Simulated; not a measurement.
# ZnCu₂SiS₄: crystal structure

ZnCu₂SiS₄, orthorhombic, space group Pmn2₁ (No. 31), a = 7.277 Å, b = 6.371 Å and c = 6.096 Å. This is the relaxed structure, by PBE with D3(BJ) dispersion.

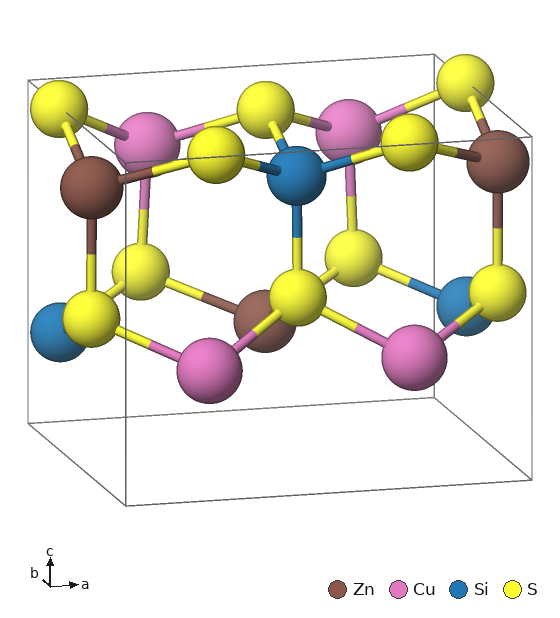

An atom on a face belongs half to this cell, one on an edge a quarter and one at a corner an eighth, since the neighbouring cells share it. That gives:

| element | place | drawn | share of each | atoms |
| --- | --- | --- | --- | --- |
| Zn | on a face | 2 | 1/2 | 1 |
| Zn | inside | 1 | 1 | 1 |
| Cu | inside | 4 | 1 | 4 |
| Si | on a face | 2 | 1/2 | 1 |
| Si | inside | 1 | 1 | 1 |
| S | on a face | 4 | 1/2 | 2 |
| S | inside | 6 | 1 | 6 |

So the cell holds 2 Zn, 4 Cu, 2 Si and 8 S, which is two formula units of ZnCu₂SiS₄.

Its volume is 282.63 Å³ and the atoms in it weigh 697.59 u, so the density is 697.59 × 1.6605 / 282.63 = 4.10 g/cm³.

Run time: 1.7 min on 8 threads of Arm Neoverse V1, shared host (cell relaxation, PBE+D3(BJ), ZnCu2SiS4, 16 atoms, k-mesh 4×4×4, cutoff 420 eV).
